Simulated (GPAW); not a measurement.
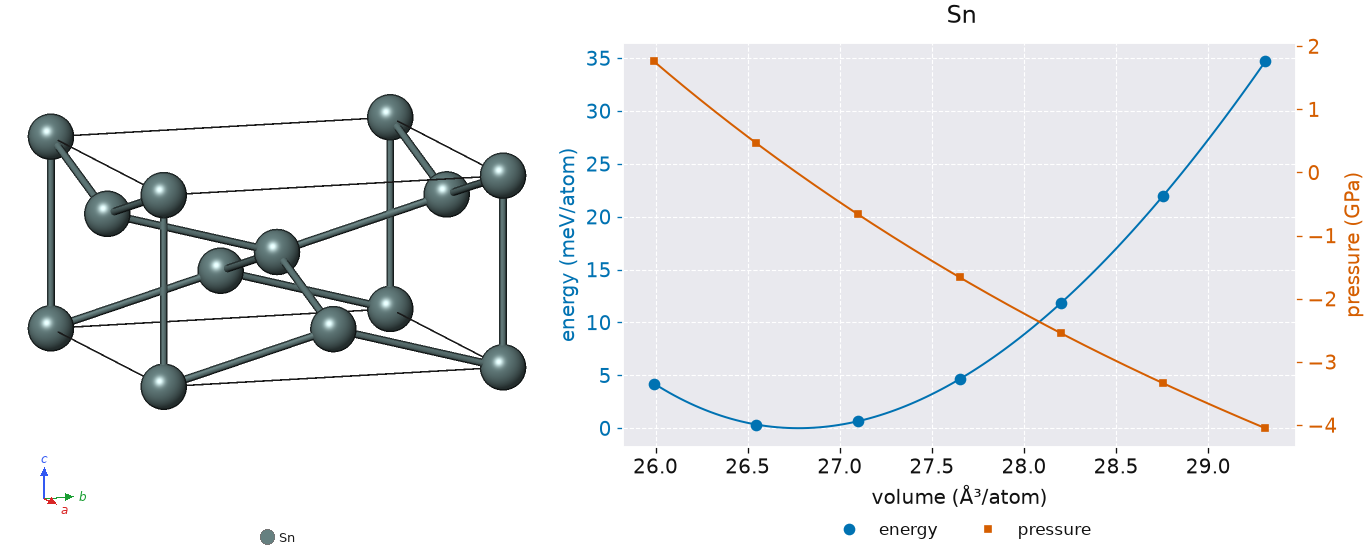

Energy and pressure against volume for Sn, space group I4_1/amd (No. 141). The conventional cell is drawn beside the plot.

A third-order Birch–Murnaghan fit gives V0 = 26.78 Å³/atom, B0 = 55.5 GPa and B′ = 5.0. The energy is 4.23 meV/atom at volume 25.99 Å³/atom and 34.70 meV/atom at 29.31 Å³/atom; the lowest computed point is at volume 26.54 Å³/atom (0.35 meV/atom), in a single well. The pressure falls from 1.76 GPa at volume 25.99 Å³/atom to −4.05 GPa at 29.31 Å³/atom, and changes sign near 26.77 Å³/atom.

Computed with GPAW 26.7.0: PAW DFT in plane waves, on a grid or in atomic orbitals, no spin polarisation; energies at scaled volumes of the given cell, shape and fractions fixed, counted from the fit's minimum, third-order Birch-Murnaghan fit. Level: PBEsol.

k mesh 8×8×8; occupations Fermi–Dirac; smearing width 0.05 eV; potentials PAW data sets made by gpaw setup for the functional; wave cutoff 600 eV; program settings basis pw.

Cell as given: a = 4.455 Å, b = 4.455 Å, c = 4.455 Å, α = 97.40°, β = 97.40°, γ = 137.92°; 2 atoms.

Caveats: shape and atomic fractions are frozen while scaling, which makes layered, chain and framework solids too stiff.

The PBEsol equation of state behind this (2 atoms in its input) took 4.5 min on one thread of Arm Neoverse V2. The host was shared with other jobs.
